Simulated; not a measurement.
# Which band structure is which?

CdS and CdSe in one structure type (P6₃mc), both computed with r²SCAN and spin–orbit coupling. They differ in one element alone, S and Se, which stand in one column of the periodic table. Each panel has its zero at its own valence-band top.

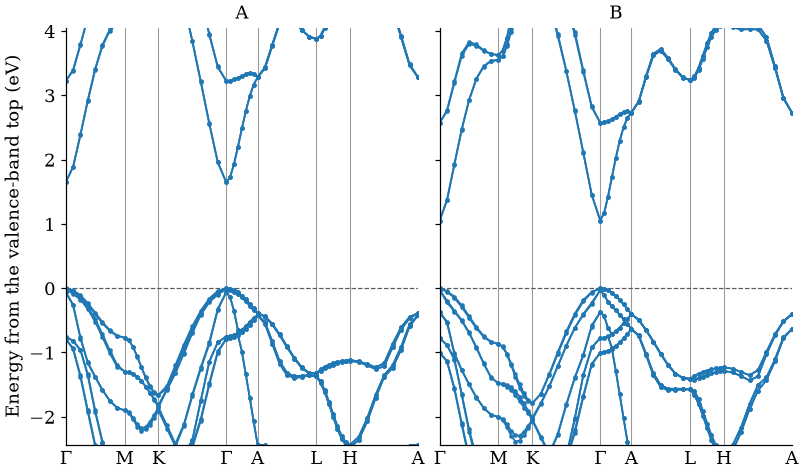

**Which panel shows which compound? The gap falls down the column in these runs.**

A is CdS and B is CdSe.

| compound | a (Å) | gap on the path (eV) | kind | valence top | conduction bottom |
| --- | --- | --- | --- | --- | --- |
| CdS | 4.15 | 1.65 | direct | Γ | Γ |
| CdSe | 4.30 | 1.05 | direct | Γ | Γ |

Both gaps are direct on this path. Spin–orbit coupling is included.

Wall times of the underlying runs (r2SCAN, spin-orbit, 4 atoms, cutoff 500 eV), on shared hosts:

| run | formula | k-mesh | dense mesh | hardware | wall time |
| --- | --- | --- | --- | --- | --- |
| SCF | CdS | 9×9×4 | – | 4 threads of Intel Xeon Platinum 8259CL at 2.50GHz (Skylake/Cascade Lake) | 34 s |
| SCF, dense-mesh levels and bands, from a saved state | CdS | 9×9×4 | 12×12×6 | 4 threads of Intel Xeon Platinum 8259CL at 2.50GHz (Skylake/Cascade Lake) | 87 s |
| SCF | CdSe | 9×9×6 | – | 4 threads of Arm Neoverse V2 | 78 s |
| SCF, dense-mesh levels and bands, from a saved state | CdSe | 9×9×6 | 12×12×6 | 4 threads of Arm Neoverse V2 | 2.9 min |
